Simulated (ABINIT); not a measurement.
## Run report: BiClO, effective mass calculation (part 1 of 3)

BiClO (6 atoms in the cell), computed with Kohn-Sham DFT of a periodic cell, LDA, PseudoDojo NC SR LDA v0.4.1 standard, no spin polarisation (ABINIT 10.8.3).

The structure derives from an entry of the Crystallography Open Database.

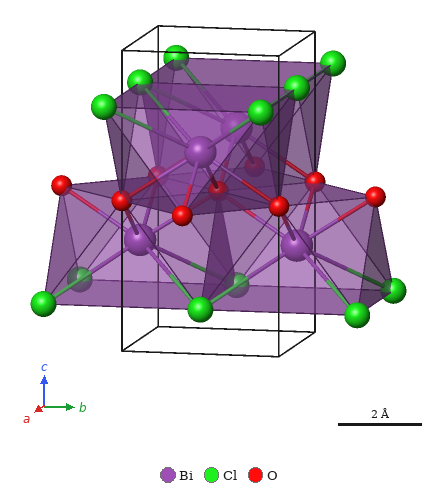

**Figure 1.** The structure (polyhedral view of the cell of the calculation, seen slightly off an axis; polyhedra are completed across the faces of the cell).

## The input
```
# Datasets
ndtset 3

# Pseudopotentials
pp_dirpath "./"
pseudos "Bi.upf, Cl.upf, O.upf"

# Structure
acell 3*1.0 Angstrom
rprim
     3.8855100000     0.0000000000     0.0000000000
     0.0000000000     3.8855100000     0.0000000000
     0.0000000000     0.0000000000     7.3489000000
ntypat 3
znucl 83 17 8
natom 6
typat 1 1 2 2 3 3
xred
            0.0            1/2   0.6709600000
            1/2            0.0   0.3290400000
            1/2            0.0   0.8528000000
            0.0            1/2   0.1472000000
            1/2            1/2            1/2
            0.0            0.0            1/2

# Plane-wave basis
ecut 35.0

# Exchange and correlation
ixc 7

# Bands and occupations
occopt 1

# SCF cycle
nstep 80
diemac 6.0

# Output
iomode 3
prteig 0
prtebands 0

# Dataset 1: ground state
kptopt1 1
ngkpt1 5 5 3
nshiftk1 1
shiftk1 0.0 0.0 0.0
nband1 28
tolvrs1 1.0e-14
prtden1 1
prtwf1 0

# Datasets 2 and 3: the band edges
kptopt2 0
nkpt2 2
kpt2
  0.4000000000 0.0 1/3
  0.0 0.0 1/3
istwfk2 2*1
nband2 34
getden2 1
kptopt3 0
nkpt3 2
kpt3
  0.4000000000 0.0 1/3
  0.0 0.0 1/3
istwfk3 2*1
nband3 34
getden3 1

# Dataset 2: bands at fixed density
iscf2 -2
nbdbuf2 2
tolwfr2 1.0e-20
nstep2 200

# Dataset 3: effective masses
iscf3 -3
getwfk3 2
rfelfd3 2
rfdir3 1 1 1
nqpt3 1
qpt3 0.0 0.0 0.0
tolwfr3 1.0e-20
nbdbuf3 2
nstep3 200
efmas3 1
efmas_bands3 28 28 29 29
efmas_calc_dirs3 1
efmas_n_dirs3 5
efmas_dirs3
  1 0 0
  0 1 0
  0 0 1
  1 1 0
  1 1 1
efmas_ntheta3 60
prtwf3 0
prtden3 0
prtpot3 0
```

Launch command:
```bash
abinit run.abi > log 2>&1
```

## Output
```
.Version 10.8.3 of ABINIT
 DATASET    1 : space group P4/n m m (#129); Bravais tP (primitive tetrag.)
================================================================================
 Values of the parameters that define the memory need for DATASET  1.
     intxc =       0    ionmov =       0      iscf =       7    lmnmax =       6
     lnmax =       6     mgfft =      75  mpssoang =       3    mqgrid =    3699
     natom =       6  nloc_mem =       1    nspden =       1   nspinor =       1
    nsppol =       1      nsym =      16    n1xccc =    2501    ntypat =       3
    occopt =       1   xclevel =       1
       mpw =        7422          nfft =      120000          nkpt =          12
================================================================================
================================================================================

 DATASET    2 : space group P4/n m m (#129); Bravais tP (primitive tetrag.)
================================================================================
 Values of the parameters that define the memory need for DATASET  2.
     intxc =       0    ionmov =       0      iscf =      -2    lmnmax =       6
     lnmax =       6     mgfft =      75  mpssoang =       3    mqgrid =    3699
     natom =       6  nloc_mem =       1    nspden =       1   nspinor =       1
    nsppol =       1      nsym =      16    n1xccc =    2501    ntypat =       3
    occopt =       1   xclevel =       1
       mpw =        7415          nfft =      120000          nkpt =           2
================================================================================
================================================================================

 DATASET    3 : space group P4/n m m (#129); Bravais tP (primitive tetrag.)
================================================================================
 Values of the parameters that define the memory need for DATASET  3 (RF).
     intxc =       0      iscf =      -3    lmnmax =      18     lnmax =       6
     mgfft =      75  mpssoang =       3    mqgrid =    3699     natom =       6
  nloc_mem =       1    nspden =       1   nspinor =       1    nsppol =       1
      nsym =      16    n1xccc =    2501    ntypat =       3    occopt =       1
   xclevel =       1
      nfft =      120000          nkpt =           2
================================================================================
================================================================================

--------------------------------------------------------------------------------
------------- Echo of variables that govern the present computation ------------
--------------------------------------------------------------------------------
 -outvars: echo values of preprocessed input variables --------
            acell      1.8897261259E+00  1.8897261259E+00  1.8897261259E+00 Bohr
              amu      2.08980370E+02  3.54527000E+01  1.59994000E+01
           diemac      6.00000000E+00
             ecut      3.50000000E+01 Hartree
           getden1          0
           getden2          1
           getden3          1
           getwfk1          0
           getwfk2          0
           getwfk3          2
             iscf1          7
             iscf2         -2
             iscf3         -3
              ixc           7
           jdtset        1    2    3
           kptopt1          1
           kptopt2          0
           kptopt3          0
         kptrlatt        5    0    0      0    5    0      0    0    3
          kptrlen1     3.67127488E+01
          kptrlen2     3.00000000E+01
          kptrlen3     3.00000000E+01
            natom           6
            nband1         28
            nband2         34
            nband3         34
           nbdbuf1          0
           nbdbuf2          2
           nbdbuf3          2
           ndtset           3
            ngfft          40      40      75
             nkpt1         12
             nkpt2          2
             nkpt3          2
             nqpt1          0
             nqpt2          0
             nqpt3          1
            nstep1         80
            nstep2        200
            nstep3        200
             nsym          16
           ntypat           3
        optdriver1          0
        optdriver2          0
        optdriver3          1
           prtden1          1
           prtden2          1
           prtden3          0
        prtebands           0
           prteig           0
            prtwf1          0
            prtwf2          1
            prtwf3          0
           rfelfd1          0
           rfelfd2          0
           rfelfd3          2
            rprim      3.8855100000E+00  0.0000000000E+00  0.0000000000E+00
                       0.0000000000E+00  3.8855100000E+00  0.0000000000E+00
                       0.0000000000E+00  0.0000000000E+00  7.3489000000E+00
           shiftk1     0.00000000E+00  0.00000000E+00  0.00000000E+00
           shiftk2     5.00000000E-01  5.00000000E-01  5.00000000E-01
           shiftk3     5.00000000E-01  5.00000000E-01  5.00000000E-01
          spgroup         129
           tolvrs1     1.00000000E-14
           tolvrs2     0.00000000E+00
           tolvrs3     0.00000000E+00
           tolwfr1     0.00000000E+00
           tolwfr2     1.00000000E-20
           tolwfr3     1.00000000E-20
            typat      1  1  2  2  3  3
           useylm1          0
           useylm2          0
           useylm3          1
           xangst      0.0000000000E+00  1.9427550000E+00  4.9308179440E+00
                       1.9427550000E+00  0.0000000000E+00  2.4180820560E+00
                       1.9427550000E+00  0.0000000000E+00  6.2671419200E+00
                       0.0000000000E+00  1.9427550000E+00  1.0817580800E+00
                       1.9427550000E+00  1.9427550000E+00  3.6744500000E+00
                       0.0000000000E+00  0.0000000000E+00  3.6744500000E+00
            xcart      0.0000000000E+00  3.6712748797E+00  9.3178954909E+00
                       3.6712748797E+00  0.0000000000E+00  4.5695128358E+00
                       3.6712748797E+00  0.0000000000E+00  1.1843181821E+01
                       0.0000000000E+00  3.6712748797E+00  2.0442265057E+00
                       3.6712748797E+00  3.6712748797E+00  6.9437041633E+00
                       0.0000000000E+00  0.0000000000E+00  6.9437041633E+00
             xred      0.0000000000E+00  5.0000000000E-01  6.7096000000E-01
                       5.0000000000E-01  0.0000000000E+00  3.2904000000E-01
                       5.0000000000E-01  0.0000000000E+00  8.5280000000E-01
                       0.0000000000E+00  5.0000000000E-01  1.4720000000E-01
                       5.0000000000E-01  5.0000000000E-01  5.0000000000E-01
                       0.0000000000E+00  0.0000000000E+00  5.0000000000E-01
            znucl       83.00000   17.00000    8.00000

================================================================================

 chkinp: Checking input parameters for consistency, jdtset=   1.

 chkinp: Checking input parameters for consistency, jdtset=   2.

 chkinp: Checking input parameters for consistency, jdtset=   3.

================================================================================
== DATASET  1 ==================================================================

--- !DatasetInfo
iteration_state: {dtset: 1, }
dimensions: {natom: 6, nkpt: 12, mband: 28, nsppol: 1, nspinor: 1, nspden: 1, mpw: 7422, }
cutoff_energies: {ecut:  35.0, pawecutdg:  -1.0, }
electrons: {nelect:   5.60000000E+01, charge:   0.00000000E+00, occopt:   1.00000000E+00, tsmear:   1.00000000E-02, }
meta: {optdriver: 0, ionmov: 0, optcell: 0, iscf: 7, paral_kgb: 0, }
...

 Exchange-correlation functional for the present dataset will be:
  LDA: Perdew-Wang 92 LSD fit to Ceperley-Alder data - ixc=7
  J.P.Perdew and Y.Wang, PRB 45, 13244 (1992)

 Real(R)+Recip(G) space primitive vectors, cartesian coordinates (Bohr,Bohr^-1):
 R(1)=  7.3425498  0.0000000  0.0000000  G(1)=  0.1361925  0.0000000  0.0000000
 R(2)=  0.0000000  7.3425498  0.0000000  G(2)=  0.0000000  0.1361925  0.0000000
 R(3)=  0.0000000  0.0000000 13.8874083  G(3)=  0.0000000  0.0000000  0.0720077
 Unit cell volume ucvol=  7.4871236E+02 bohr^3
 Angles (23,13,12)=  9.00000000E+01  9.00000000E+01  9.00000000E+01 degrees

 getcut: wavevector=  0.0000  0.0000  0.0000  ngfft=  40  40  75
         ecut(hartree)=     35.000   => boxcut(ratio)=   2.00084

--- Pseudopotential description ------------------------------------------------
- pspini: atom type   1  psp file is ./Bi.upf
  83.00000  15.00000  180309                  znucl, zion, pspdat
12 -1012 2 -1 1454                            pspcod,pspxc,lmax,lloc,mmax
     nproj     2     2     2

- pspini: atom type   2  psp file is ./Cl.upf
  17.00000   7.00000  180309                  znucl, zion, pspdat
12 -1012 2 -1 1016                            pspcod,pspxc,lmax,lloc,mmax
     nproj     2     2     2

- pspini: atom type   3  psp file is ./O.upf
   8.00000   6.00000  201201                  znucl, zion, pspdat
12 -1012 2 -1 926                             pspcod,pspxc,lmax,lloc,mmax
     nproj     2     2     1

   6.48125323E+03                                ecore*ucvol(ha*bohr**3)
--------------------------------------------------------------------------------

================================================================================

--- !BeginCycle
iteration_state: {dtset: 1, }
solver: {iscf: 7, nstep: 80, nline: 4, wfoptalg: 0, }
tolerances: {tolvrs: 1.00E-14, }
...

     iter   Etot(hartree)      deltaE(h)  residm     vres2
 ETOT  1  -228.98242541703    -2.290E+02 2.022E-01 4.774E+02
 ETOT  2  -229.72907864485    -7.467E-01 1.962E-01 5.151E+02
 ETOT  3  -229.77867642510    -4.960E-02 2.796E-02 6.410E+00
 ETOT  4  -229.77783231524     8.441E-04 1.500E-04 1.415E+01
 ETOT  5  -229.77801481967    -1.825E-04 5.807E-05 1.369E+01
 ETOT  6  -229.77981792065    -1.803E-03 2.030E-05 1.059E+00
 ETOT  7  -229.77993487066    -1.170E-04 6.747E-07 4.565E-02
 ETOT  8  -229.77993917117    -4.301E-06 3.177E-08 6.072E-03
 ETOT  9  -229.77994000062    -8.294E-07 7.680E-09 6.803E-04
 ETOT 10  -229.77994005072    -5.010E-08 4.515E-10 1.620E-05
 ETOT 11  -229.77994005161    -8.901E-10 1.173E-11 1.259E-06
 ETOT 12  -229.77994005180    -1.865E-10 2.659E-12 6.663E-07
 ETOT 13  -229.77994005182    -2.612E-11 3.035E-13 7.138E-08
 ETOT 14  -229.77994005183    -6.196E-12 7.315E-14 5.985E-09
 ETOT 15  -229.77994005184    -5.969E-12 6.794E-15 2.279E-10
 ETOT 16  -229.77994005183     1.279E-12 2.691E-16 1.572E-12
 ETOT 17  -229.77994005183     7.930E-12 4.434E-18 5.504E-14
 ETOT 18  -229.77994005184    -9.010E-12 3.189E-19 1.663E-15

 At SCF step   18       vres2   =  1.66E-15 < tolvrs=  1.00E-14 =>converged.

 Cartesian components of stress tensor (hartree/bohr^3)
  sigma(1 1)=  1.14871524E-04  sigma(3 2)=  0.00000000E+00
  sigma(2 2)=  1.14871524E-04  sigma(3 1)=  0.00000000E+00
  sigma(3 3)=  1.01405752E-04  sigma(2 1)=  0.00000000E+00
```

Cost: the ABINIT run behind this (6 atoms in its input) took 4.1 min (wall time) on one thread of Arm Neoverse V1. The host was shared with other jobs.
